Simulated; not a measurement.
# O_i in HfO₂: formation energy and charge states

An O interstitial, placed in a void with 6 neighbours (O_i) in HfO₂ (P2₁/c), in a supercell of 96 atoms. The energies are PBEsol results of an electronic-structure code, at geometries from r²SCAN. Formation energies are given under O-rich conditions. Each straight piece belongs to one charge state, whose charge is the slope; dots mark the transition levels.

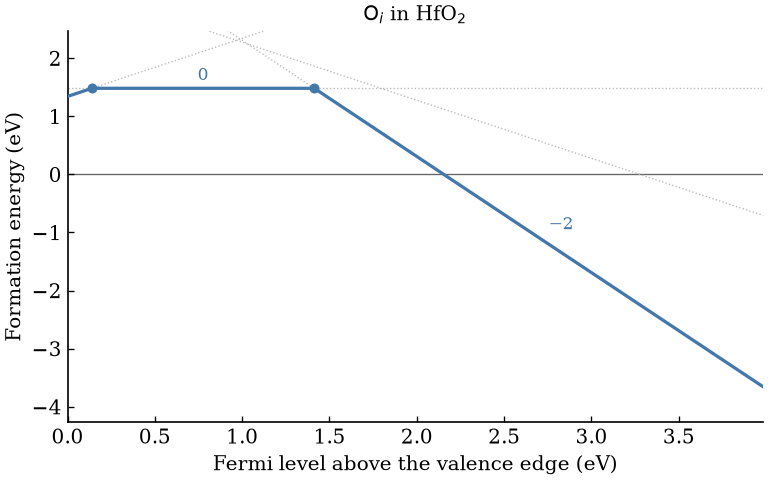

As the Fermi level rises through the gap, the lowest state goes +1 → 0 → −2. The transition levels are ε(+1/0) = 0.14 eV and ε(0/−2) = 1.41 eV, counted from the valence edge. −1 is never the lowest state: the defect goes from 0 straight to −2, which is called negative-U behaviour. ε(+1/0) lies so close to a band edge that a cell of 96 atoms can't tell it from a shallow level. The formation energy is negative above about 2.2 eV; the crystal would take up the defect until the Fermi level leaves that range.

| charge state | formation energy at the valence edge (eV) | at the conduction edge (eV) |
| --- | --- | --- |
| +1 | 1.34 | 5.32 |
| 0 | 1.48 | 1.48 |
| −1 | 3.28 | −0.71 |
| −2 | 4.31 | −3.66 |

Charge states from +1 to −2 were run. Only this site was run; in some charge states another one may be lower. The corrections for finite cell size reach 0.18 eV. The gap of 3.98 eV is that of PBEsol, which is as a rule too small; with a hybrid functional levels can move by an eV or more too. Each limit is set by that element alone; where another compound of these elements is stable, the true range is narrower.

Unless a measurement is named, the values are calculated.

Wall times in the study that this comes from, which may hold more runs than are used here, on shared hosts:

| run | level | formula | atoms | charge | k-mesh | cutoff | hardware | wall time |
| --- | --- | --- | --- | --- | --- | --- | --- | --- |
| SCF | PBEsol | Hf32O65 | 97 | -2 | 1×1×1 | 420 eV | 1 × NVIDIA H100 80GB HBM3 with 5 threads of AMD EPYC 7R13 (Zen 3) | 8.1 s |
| SCF and fields at the nuclei | PBEsol, spin-polarised | Hf32O65 | 97 | -2 | 1×1×1 | 420 eV | 1 × NVIDIA H100 80GB HBM3 with 5 threads of AMD EPYC 7R13 (Zen 3) | 23 s |
| SCF and fields at the nuclei | PBEsol, spin-polarised | Hf32O65 | 97 | -1 | 1×1×1 | 420 eV | 1 × NVIDIA H100 80GB HBM3 with 5 threads of AMD EPYC 7R13 (Zen 3) | 23 s |
| SCF | PBEsol | Hf32O65 | 97 | 0 | 1×1×1 | 420 eV | 1 × NVIDIA H100 80GB HBM3 with 5 threads of AMD EPYC 7R13 (Zen 3) | 11 s |
| SCF and fields at the nuclei | PBEsol, spin-polarised | Hf32O65 | 97 | 0 | 1×1×1 | 420 eV | 1 × NVIDIA H100 80GB HBM3 with 5 threads of AMD EPYC 7R13 (Zen 3) | 23 s |
| SCF and fields at the nuclei | PBEsol, spin-polarised | Hf32O65 | 97 | +1 | 1×1×1 | 420 eV | 1 × NVIDIA H100 80GB HBM3 with 5 threads of AMD EPYC 7R13 (Zen 3) | 24 s |
| SCF and bands | PBEsol | HfO2 | 12 | 0 | 2×2×2 | 420 eV | 5 threads of AMD EPYC 7R13 (Zen 3) | 32 s |
| place-levels (post-processing) | PBEsol | Hf32O65 | 97 | 0 | – | – | 5 threads of AMD EPYC 7R13 (Zen 3) | 0.35 s |

Each time is that of one step. Some steps read the files of earlier runs, which need not all be listed here.
